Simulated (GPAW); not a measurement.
# Local fields in the response of LiBr

LiBr in the cubic space group Fm3̄m, with a = 5.501 Å. GPAW computed the response with PBE, in the random-phase approximation with local fields, on a mesh of 11 × 11 × 11 k-points, with Lorentzian lines of 0.30 eV full width, widened afterwards by a Gaussian of 0.43 eV to dampen the ripples of the k-mesh.

The dashed curve comes from the same bands and matrix elements, but takes the inner field as uniform.

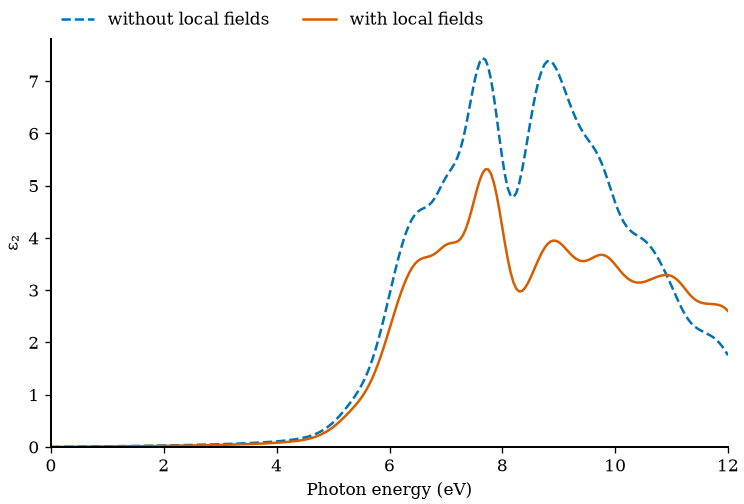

Local fields take the electrons' dielectric constant ε∞ from 3.71 to 3.12, a change of −15.9 %. Over the range shown they shrink the area under ε₂ by 27 %. The tallest peak of ε₂ stays near 7.7 eV while its height goes from 7.44 to 5.31.

Small bumps, above all near the onset, can be left over from the k-mesh. The attraction between electron and hole is left out; with a gap this wide it binds excitons that shape the first part of a measured spectrum. Since PBE tends to underestimate gaps, a measured spectrum probably starts at higher energy, and what the run absorbs below the true gap is an error of the functional.

Wall times in the study that this comes from, which may hold more runs than are used here (GPAW, PBE, LiBr, 2 atoms, cutoff 500 eV), all on 1 thread of Arm Neoverse V1, shared host:

| run | k-mesh | local-field cutoff | wall time |
| --- | --- | --- | --- |
| SCF | 7×7×7 | – | 4.6 s |
| states at fixed density | 11×11×11 | – | 78 s |
| dielectric function | 11×11×11 | 60 eV | 7.9 s |

Each time is that of one step. Some steps read the files of earlier runs, which need not all be listed here.
